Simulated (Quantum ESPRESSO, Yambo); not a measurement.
# TiS3 (P2_1/m): G0W0 in Yambo against the screening cutoff

Aim: move the screening cutoff of a G0W0 run on TiS3 (P2_1/m) over a wide range.

Program: Yambo 5.3.0. Level of theory: LDA and many-body steps on it, plane waves. Results are calculated unless marked as measured.

The database entry behind the starting cell differs from later determinations by our own check (axes up to 0.6 % short), so it need not match the best structure at ambient conditions.

## 1. Set-up

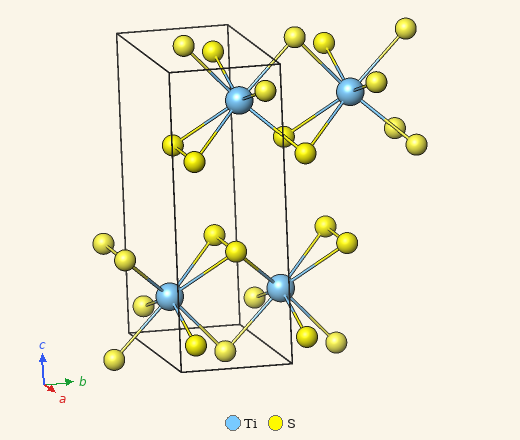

Start, viewed slightly off an axis; titanium blue, sulfur yellow. 1×2×1 cells are drawn. Some periodic images of atoms are drawn too.

As a file:

```xyz
8
Lattice="4.9476 0.0000 0.0000 0.0000 3.3787 0.0000 -1.1595 0.0000 8.6707" Properties=species:S:1:pos:R:3 pbc="T T T"
Ti    1.2349    0.8447    1.3138
Ti    2.5532    2.5340    7.3569
S     1.5293    0.8447    5.8999
S     2.2587    2.5340    2.7708
S     3.7113    0.8447    0.4425
S     0.0768    2.5340    8.2283
S     3.5704    0.8447    5.8889
S     0.2177    2.5340    2.7818
```

Geometry: measured (diffraction); atoms relaxed with LDA. The runs that relaxed it are not among those shown.

## 2. 1 Ha

This step: Yambo 5.3.0; G0W0 on LDA, plane waves, norm-conserving pseudopotentials.

G0W0 replaces the xc potential by the self-energy, built once from these orbitals. Only a window of levels is corrected, while the sums run over the empty bands that the input names.

The input, gw7.in:

```
HF_and_locXC
gw0
dyson
ppa
em1d
rim_cut
RandQpts= 1000000
RandGvec= 1 RL
EXXRLvcs= 76 Ry
VXCRLvcs= 304 Ry
Chimod= "HARTREE"
% BndsRnXp
 1 | 101 |
%
NGsBlkXp= 2 Ry
% LongDrXp
 1 | 1 | 1 |
%
% GbndRnge
 1 | 101 |
%
DysSolver= "n"
ExtendOut
PPAPntXp= 27.21138 eV
% QPkrange
 1 | 1 | 29 | 32 |
 2 | 2 | 29 | 32 |
%
```

Run with:

```sh
$ OMP_NUM_THREADS=2 mpirun -n 2 yambo -F gw7.in -J gw7 -C gw7 > gw7.log
```

The program printed:

```text
 Yambo, version 5.3.0

 [02] CORE Variables Setup
 =========================

  [... cell, symmetries and grids as in the set-up ...]

  [02.05] Energies & Occupations
  ==============================

  [X] === General ===
  [X] Electronic Temperature                        :  0.000000  0.000000 [eV K]
  [X] Bosonic    Temperature                        :  0.000000  0.000000 [eV K]
  [X] Finite Temperature mode                       : no
  [X] El. density                                   :  0.41395E+24 [cm-3]
  [X] Fermi Level                                   :  8.044167 [eV]

  [X] === Gaps and Widths ===
  [X] Conduction Band Min                           :  0.136496 [eV]
  [X] Valence Band Max                              :  0.000000 [eV]
  [X] Filled Bands                                  :  30
  [X] Empty Bands                                   :   31  311
  [X] Direct Gap                                    :  0.155622 [eV]
  [X] Direct Gap localized at k                     :  2
  [X] Indirect Gap                                  :  0.136496 [eV]
  [X] Indirect Gap between kpts                     :  1  2
  [X] Last valence band width                       :  1.546075 [eV]
  [X] 1st conduction band width                     :  1.716088 [eV]

 [03] Transferred momenta grid and indexing
 ==========================================

 IBZ Q-points                                      :  20
 BZ  Q-points                                      :   32

 K/Q-points units:
 rlu = crystal or reduced units; cc = cartesian coordinates; iku = interal k-units

 Q [ 1]         [rlu]:  0.000000  0.000000  0.000000
 Q [ 2]         [rlu]: -0.53208E-18   0.0000     -0.50000
 Q [ 3]         [rlu]:  0.000000  0.250000  0.000000
 Q [ 4]         [rlu]: -0.53208E-18  0.25000     -0.50000
 Q [ 5]         [rlu]:  0.000000 -0.500000  0.000000
 Q [ 6]         [rlu]: -0.53208E-18 -0.50000     -0.50000
 Q [ 7]         [rlu]:  0.25000       0.0000      0.24039E-16
 Q [ 8]         [rlu]:  0.250000  0.000000 -0.500000
 Q [ 9]         [rlu]:  0.25000      0.25000      0.24039E-16
 Q [10]         [rlu]:  0.250000  0.250000 -0.500000
     [... 8 further rows ...]
 Q [19]         [rlu]: -0.25000      0.25000     -0.24039E-16
 Q [20]         [rlu]: -0.250000  0.250000  0.500000

 [04] Coloumb potential Random Integration (RIM)
 ===============================================

  [04.01] RIM initialization
  ==========================

  * Diagonal components only detected *

  8 x (sBL volume)        :  0.063399 [a.u.]
  sBZ random points       :  1000000
  Points outside the sBZ  :   7987807
  RL volume               :  0.253597 [a.u.]
  Integrated volume       :  0.253984 [a.u.]

  [04.02] RIM integrals
  =====================

  Gamma point sphere radius             :  0.072329 [a.u.]
  Points outside the sphere             :   800069
  [Int_sBZ(q=0) 1/q^2]*(Vol_sBZ)^(-1/3) =:  7.590463
                                 should be <:  7.795600

  Summary of Coulomb integrals for non-metallic bands |Q|[au] RIM/Bare

  Q [1] 0.100000E-4 0.973686 * Q [7] 0.169502 0.936529
  Q [2] 0.191733 1.011684 * Q [8] 0.238489 1.027696
  Q [3] 0.246021 1.157332 * Q [9] 0.298759 1.077001
  Q [19] 0.298759 1.077555 * Q [4] 0.311910 1.079763
  Q [13] 0.339005 0.990040 * Q [20] 0.342641 1.058834
  Q [10] 0.342641 1.058724 * Q [14] 0.366680 1.003055
  Q [15] 0.418868 1.017695 * Q [16] 0.441566 1.019689
  Q [5] 0.492041 1.041796 * Q [11] 0.520419 1.033327
  Q [6] 0.528078 1.033269 * Q [12] 0.546792 1.029419
  Q [17] 0.597519 1.019805 * Q [18] 0.613644 1.018890

 [WARNING] [Xp] User bands 1-101 break level degeneracy

 [05] Dipoles
 ============

  [05.01] Setup: observables and procedures
  =========================================

  [WARNING] [x,Vnl] slows the Dipoles computation. To neglect it rename the ns.kb_pp file

 [06] Dynamic Dielectric Matrix (PPA)
 ====================================

 [WR./gw7//ndb.pp]---------------------------------------------------------------
  Brillouin Zone Q/K grids (IBZ/BZ)                :   20   32   20   32
  RL vectors                                       :  13495 [WF]
  Coulomb cutoff potential                         : none
  Electronic Temperature                           :  0.000000 [K]
  Bosonic    Temperature                           :  0.000000 [K]
  PPA    diel. fun.  energies                      : Slater exchange(X)+Perdew & Wang(C)
  wavefunctions                                    : Slater exchange(X)+Perdew & Wang(C)
  Global Gauge                                     : length
  X matrix size                                    :   53
  X band range                                     :    1  101
  X e/h energy range                               : -1.000000 -1.000000 [eV]
  X Time ordering                                  : R
  X Hxc Kernel                                     : HARTREE
  X Drude frequency                                :  0.000000  0.000000
  X poles                                          :  100.0000 [o/o]
  RL vectors in the sum                            :  13495
  [r,Vnl] included                                 : yes
  Field direction                                  :  0.577350E-5  0.577350E-5  0.577350E-5
  BZ energy Double Grid                            : no
  BZ energy DbGd points                            : 0
  BZ Q point size factor                           : -1.000000
  X Optical Averaged directions                    : none

 [07] Local Exchange-Correlation + Non-Local Fock
 ================================================

 [VXC] Plane waves :   87559
 [EXS] Plane waves :  10911

 QP @ state[ 1 ] K range:  1  2
 QP @ state[ 1 ] b range:   29   32

 [xc] Functional : Slater exchange(X)+Perdew & Wang(C)
 [xc] LIBXC used to calculate xc functional
  PP Number of Atomic Species                      :  2
  NLCC RL compoments                               :   87559
  PP Number of Atomic Species                      :  2
  NLCC RL compoments                               :   87559

 [xc] E_xc :  -27.79132 [Ha]
      E_xc :  -55.58265 [Ry]

  Local XC kind (lXC) : Slater exchange(X)+Perdew & Wang(C)
  Non-Local XC kind (nlXC) : Hartree-Fock

  Corrections @ K [1] :  [eV]
 <29|nlXC|29> = -16.58130 -0.15558E-16 <29|lXC|29> = -14.62496 -0.18882E-15
 <30|nlXC|30> = -16.29041 -0.37487E-17 <30|lXC|30> = -15.35650 -0.94408E-16
 <31|nlXC|31> = -10.24744 -0.70858E-18 <31|lXC|31> = -16.41888  0.37763E-15
 <32|nlXC|32> = -10.75470  0.12902E-19 <32|lXC|32> = -17.62880  0.37763E-15

  Corrections @ K [2] :  [eV]
 <29|nlXC|29> = -16.57546  0.80933E-18 <29|lXC|29> = -14.67773  0.000000
 <30|nlXC|30> = -16.18863 -0.10192E-16 <30|lXC|30> = -15.28463  0.18882E-15
 <31|nlXC|31> = -10.28166  0.20455E-17 <31|lXC|31> = -16.54720  0.37763E-15
 <32|nlXC|32> = -10.80219 -0.26331E-18 <32|lXC|32> = -17.62181 -0.37763E-15

 [08] Dyson equation: Newton solver
 ==================================

  [08.01] G0W0 (W PPA)
  ====================

  [  GW  ] Bands range     :    1  101
  [GW/PPA] G damping       :  0.100000 [eV]

  QP @ state[ 1 ] K range:  1  2
  QP @ state[ 1 ] b range:   29   32

   Sc/G bands                                       :    1  101
   Sc/G damping                                     :  0.100000 ev
   Sc bands terminator                              : no
   Sx RL components                                 :  10911

   QP @ state[ 1 ] K range                          :  1  2
   QP @ state[ 1 ] b range                          :   29   32
   GF energies kind                                 : Slater exchange(X)+Perdew & Wang(C)
   GF WF`s kind                                     : Slater exchange(X)+Perdew & Wang(C)
   Xs energies kind                                 : Slater exchange(X)+Perdew & Wang(C)
   Xs WF`s kind                                     : Slater exchange(X)+Perdew & Wang(C)

 [11] Game Over & Game summary
```

Elapsed: 2.4 min, on 2 MPI ranks of Arm Neoverse V2, shared host; peak memory 2.6 GiB; 9 min of CPU time.

This step gave:

* G0W0 gap on the points computed: 1.043 eV
* starting gap on the mesh: 0.1365 eV
* k of the valence top: 0, 0, 0
* k of the conduction bottom: 0, 0, -0.5
* least direct G0W0 gap on the computed points: 1.063 eV
* Z at the valence top: 0.7880
* Z at the conduction bottom: 0.7771

The gap on the mesh goes from 0.14 eV to 1.04 eV, a correction of +0.91 eV.

## 3. 1.75 Ha

gw8.in, as its differences from gw7.in of step 2:

```diff
@@ -14,3 +14,3 @@
 %
-NGsBlkXp= 2 Ry
+NGsBlkXp= 3.5 Ry
 % LongDrXp
```

Run with:

```sh
$ OMP_NUM_THREADS=2 mpirun -n 2 yambo -F gw8.in -J gw8 -C gw8 > gw8.log
```

The program printed:

```text
 Yambo, version 5.3.0

 [02] CORE Variables Setup
 =========================

  [... cell, symmetries and grids as in the set-up ...]

  [02.05] Energies & Occupations
  ==============================

  [X] === General ===
  [X] Electronic Temperature                        :  0.000000  0.000000 [eV K]
  [X] Bosonic    Temperature                        :  0.000000  0.000000 [eV K]
  [X] Finite Temperature mode                       : no
  [X] El. density                                   :  0.41395E+24 [cm-3]
  [X] Fermi Level                                   :  8.044167 [eV]

  [X] === Gaps and Widths ===
  [X] Conduction Band Min                           :  0.136496 [eV]
  [X] Valence Band Max                              :  0.000000 [eV]
  [X] Filled Bands                                  :  30
  [X] Empty Bands                                   :   31  311
  [X] Direct Gap                                    :  0.155622 [eV]
  [X] Direct Gap localized at k                     :  2
  [X] Indirect Gap                                  :  0.136496 [eV]
  [X] Indirect Gap between kpts                     :  1  2
  [X] Last valence band width                       :  1.546075 [eV]
  [X] 1st conduction band width                     :  1.716088 [eV]

 [03] Transferred momenta grid and indexing
 ==========================================

 IBZ Q-points                                      :  20
 BZ  Q-points                                      :   32

 K/Q-points units:
 rlu = crystal or reduced units; cc = cartesian coordinates; iku = interal k-units

 Q [ 1]         [rlu]:  0.000000  0.000000  0.000000
 Q [ 2]         [rlu]: -0.53208E-18   0.0000     -0.50000
 Q [ 3]         [rlu]:  0.000000  0.250000  0.000000
[...]
[VXC] Plane waves :   87559
 [EXS] Plane waves :  10911

 QP @ state[ 1 ] K range:  1  2
 QP @ state[ 1 ] b range:   29   32

 [xc] Functional : Slater exchange(X)+Perdew & Wang(C)
 [xc] LIBXC used to calculate xc functional
  PP Number of Atomic Species                      :  2
  NLCC RL compoments                               :   87559
  PP Number of Atomic Species                      :  2
  NLCC RL compoments                               :   87559

 [xc] E_xc :  -27.79132 [Ha]
      E_xc :  -55.58265 [Ry]

  Local XC kind (lXC) : Slater exchange(X)+Perdew & Wang(C)
  Non-Local XC kind (nlXC) : Hartree-Fock

  Corrections @ K [1] :  [eV]
 <29|nlXC|29> = -16.58130 -0.15558E-16 <29|lXC|29> = -14.62496 -0.18882E-15
 <30|nlXC|30> = -16.29041 -0.37487E-17 <30|lXC|30> = -15.35650 -0.94408E-16
 <31|nlXC|31> = -10.24744 -0.70858E-18 <31|lXC|31> = -16.41888  0.37763E-15
[...]
Corrections @ K [2] :  [eV]
[...]
<31|nlXC|31> = -10.28166  0.20455E-17 <31|lXC|31> = -16.54720  0.37763E-15
 <32|nlXC|32> = -10.80219 -0.26331E-18 <32|lXC|32> = -17.62181 -0.37763E-15

 [08] Dyson equation: Newton solver
 ==================================

  [08.01] G0W0 (W PPA)
  ====================

  [  GW  ] Bands range     :    1  101
  [GW/PPA] G damping       :  0.100000 [eV]

  QP @ state[ 1 ] K range:  1  2
  QP @ state[ 1 ] b range:   29   32

   Sc/G bands                                       :    1  101
   Sc/G damping                                     :  0.100000 ev
   Sc bands terminator                              : no
   Sx RL components                                 :  10911

   QP @ state[ 1 ] K range                          :  1  2
   QP @ state[ 1 ] b range                          :   29   32
   GF energies kind                                 : Slater exchange(X)+Perdew & Wang(C)
   GF WF`s kind                                     : Slater exchange(X)+Perdew & Wang(C)
   Xs energies kind                                 : Slater exchange(X)+Perdew & Wang(C)
   Xs WF`s kind                                     : Slater exchange(X)+Perdew & Wang(C)

 [11] Game Over & Game summary
```

Wall time 2.6 min (2 MPI ranks); peak memory 2.6 GiB; 9.7 min of CPU time.

Numbers from this step:

```yaml
g0w0_gap_on_the_points_computed: 0.9661 eV
starting_gap_on_the_mesh: 0.1365 eV
k_of_the_valence_top: 0, 0, 0
k_of_the_conduction_bottom: 0, 0, -0.5
least_direct_g0w0_gap_on_the_computed_points: 0.9858 eV
z_at_the_valence_top: 0.7771
z_at_the_conduction_bottom: 0.7677
```

Against the run before, the gap moves by −0.077 eV.

## 4. 3.5 Ha

gw9.in, as its differences from gw8.in of step 3:

```diff
@@ -14,3 +14,3 @@
 %
-NGsBlkXp= 3.5 Ry
+NGsBlkXp= 7 Ry
 % LongDrXp
```

Run with:

```sh
$ OMP_NUM_THREADS=2 mpirun -n 2 yambo -F gw9.in -J gw9 -C gw9 > gw9.log
```

The program printed:

```text
 Yambo, version 5.3.0

 [02] CORE Variables Setup
 =========================

  [... cell, symmetries and grids as in the set-up ...]

  [02.05] Energies & Occupations
  ==============================

  [X] === General ===
  [X] Electronic Temperature                        :  0.000000  0.000000 [eV K]
  [X] Bosonic    Temperature                        :  0.000000  0.000000 [eV K]
  [X] Finite Temperature mode                       : no
  [X] El. density                                   :  0.41395E+24 [cm-3]
[...]
Sc/G damping                                     :  0.100000 ev
   Sc bands terminator                              : no
   Sx RL components                                 :  10911

   QP @ state[ 1 ] K range                          :  1  2
   QP @ state[ 1 ] b range                          :   29   32
   GF energies kind                                 : Slater exchange(X)+Perdew & Wang(C)
   GF WF`s kind                                     : Slater exchange(X)+Perdew & Wang(C)
   Xs energies kind                                 : Slater exchange(X)+Perdew & Wang(C)
   Xs WF`s kind                                     : Slater exchange(X)+Perdew & Wang(C)

 [11] Game Over & Game summary
```

Wall time 4.2 min (2 MPI ranks); peak memory 2.6 GiB; 16 min of CPU time.

Numbers from this step:

```yaml
g0w0_gap_on_the_points_computed: 1.028 eV
starting_gap_on_the_mesh: 0.1365 eV
k_of_the_valence_top: 0, 0, 0
k_of_the_conduction_bottom: 0, 0, -0.5
least_direct_g0w0_gap_on_the_computed_points: 1.045 eV
```

Against the run before, the gap moves by +0.062 eV.

## 5. 4.5 Ha

gw10.in, as its differences from gw9.in of step 4:

```diff
@@ -14,3 +14,3 @@
 %
-NGsBlkXp= 7 Ry
+NGsBlkXp= 9 Ry
 % LongDrXp
```

Run with:

```sh
$ OMP_NUM_THREADS=2 mpirun -n 2 yambo -F gw10.in -J gw10 -C gw10 > gw10.log
```

The program printed:

```text
 Yambo, version 5.3.0

 [02] CORE Variables Setup
 =========================

  [... cell, symmetries and grids as in the set-up ...]

  [02.05] Energies & Occupations
  ==============================

  [X] === General ===
  [X] Electronic Temperature                        :  0.000000  0.000000 [eV K]
  [X] Bosonic    Temperature                        :  0.000000  0.000000 [eV K]
  [X] Finite Temperature mode                       : no
  [X] El. density                                   :  0.41395E+24 [cm-3]
[...]
Sc/G damping                                     :  0.100000 ev
   Sc bands terminator                              : no
   Sx RL components                                 :  10911

   QP @ state[ 1 ] K range                          :  1  2
   QP @ state[ 1 ] b range                          :   29   32
   GF energies kind                                 : Slater exchange(X)+Perdew & Wang(C)
   GF WF`s kind                                     : Slater exchange(X)+Perdew & Wang(C)
   Xs energies kind                                 : Slater exchange(X)+Perdew & Wang(C)
   Xs WF`s kind                                     : Slater exchange(X)+Perdew & Wang(C)

 [11] Game Over & Game summary
```

Elapsed: 6.3 min, on 2 MPI ranks; peak memory 2.6 GiB.

This step gave:

```
G0W0 gap on the points computed              : 1.038 eV
starting gap on the mesh                     : 0.1365 eV
k of the valence top                         : 0, 0, 0
k of the conduction bottom                   : 0, 0, -0.5
least direct G0W0 gap on the computed points : 1.054 eV
```

Against the run before, the gap moves by +0.010 eV.

## 6. 5.5 Ha

gw11.in, as its differences from gw10.in of step 5:

```diff
@@ -14,3 +14,3 @@
 %
-NGsBlkXp= 9 Ry
+NGsBlkXp= 11 Ry
 % LongDrXp
```

Run with:

```sh
$ OMP_NUM_THREADS=2 mpirun -n 2 yambo -F gw11.in -J gw11 -C gw11 > gw11.log
```

The program printed:

```text
 Yambo, version 5.3.0

 [02] CORE Variables Setup
 =========================

  [... cell, symmetries and grids as in the set-up ...]

  [02.05] Energies & Occupations
  ==============================

  [X] === General ===
  [X] Electronic Temperature                        :  0.000000  0.000000 [eV K]
  [X] Bosonic    Temperature                        :  0.000000  0.000000 [eV K]
  [X] Finite Temperature mode                       : no
  [X] El. density                                   :  0.41395E+24 [cm-3]
[...]
Sc/G damping                                     :  0.100000 ev
   Sc bands terminator                              : no
   Sx RL components                                 :  10911

   QP @ state[ 1 ] K range                          :  1  2
   QP @ state[ 1 ] b range                          :   29   32
   GF energies kind                                 : Slater exchange(X)+Perdew & Wang(C)
   GF WF`s kind                                     : Slater exchange(X)+Perdew & Wang(C)
   Xs energies kind                                 : Slater exchange(X)+Perdew & Wang(C)
   Xs WF`s kind                                     : Slater exchange(X)+Perdew & Wang(C)

 [11] Game Over & Game summary
```

It took 9.8 min on 2 MPI ranks; peak memory 2.6 GiB.

This step gave:

```yaml
g0w0_gap_on_the_points_computed: 1.063 eV
starting_gap_on_the_mesh: 0.1365 eV
k_of_the_valence_top: 0, 0, 0
k_of_the_conduction_bottom: 0, 0, -0.5
least_direct_g0w0_gap_on_the_computed_points: 1.079 eV
```

Against the run before, the gap moves by +0.025 eV.

## 7. Side by side

Times are wall times on 2 MPI ranks of Arm Neoverse V2, shared host, good to a factor of about two.

```csv
run,mesh,bands,screening cutoff (eV),DFT gap (eV),gap on the mesh (eV),direct (eV),time
1 Ha,4×4×2,101,27.2,0.136,1.043,1.063,2.4 min
1.75 Ha,4×4×2,101,47.6,0.136,0.966,0.986,2.6 min
3.5 Ha,4×4×2,101,95.2,0.136,1.028,1.045,4.2 min
4.5 Ha,4×4×2,101,122.5,0.136,1.038,1.054,6.3 min
5.5 Ha,4×4×2,101,149.7,0.136,1.063,1.079,9.8 min
```

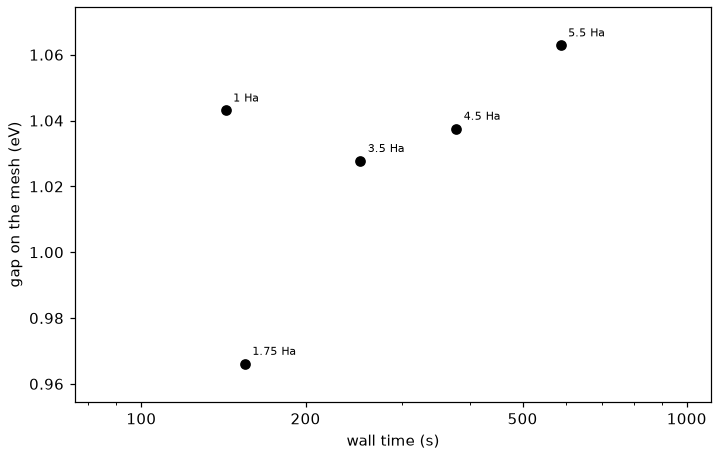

Result against wall time.

## 8. Outcome

- 1 Ha: 1.043 eV
- 1.75 Ha: 0.966 eV
- 3.5 Ha: 1.028 eV
- 4.5 Ha: 1.038 eV
- 5.5 Ha: 1.063 eV
- known limits: not at the basis limit; coarse k mesh

In words: The setting moved: screening cutoff. From 1 Ha to 5.5 Ha the gap moves by +0.02 eV, for 4.1 times the time, not steadily: it passes through 0.97 eV. The last step still moves it by +0.025 eV. Bands and screening cutoff are coupled, so a series along one setting does not show full convergence. Bands and cutoff are finite, so the gap is not at the basis limit. The miss can reach some tenths of an eV and take either sign; the mesh is an error of its own. In the G0W0 runs levels were corrected at 2 k points alone, so a gap called «on the mesh» is the least over those, and an edge elsewhere would be missed. The 4×4×2 mesh is coarse for this cell, which bears on the long-range parts of exchange and screening.

[Paths, hosts, dates, memory and timing lines, banners, echoed tables and standing remarks are left out of the program output.]

[Logs are printed without paths, hosts, clocks, repeated set-up lines and the standing remarks that a program may print on its own settings, such as how far it seeks lower states.]

[Runs of the session that timed out or met a known fault of the program may be left out.]

[Hosts, paths, dates, database ids (printed as entryN), source tags and the programs' standing remarks are cut or masked in the printed files.]

[This study's Quantum ESPRESSO runs used version 7.5.]
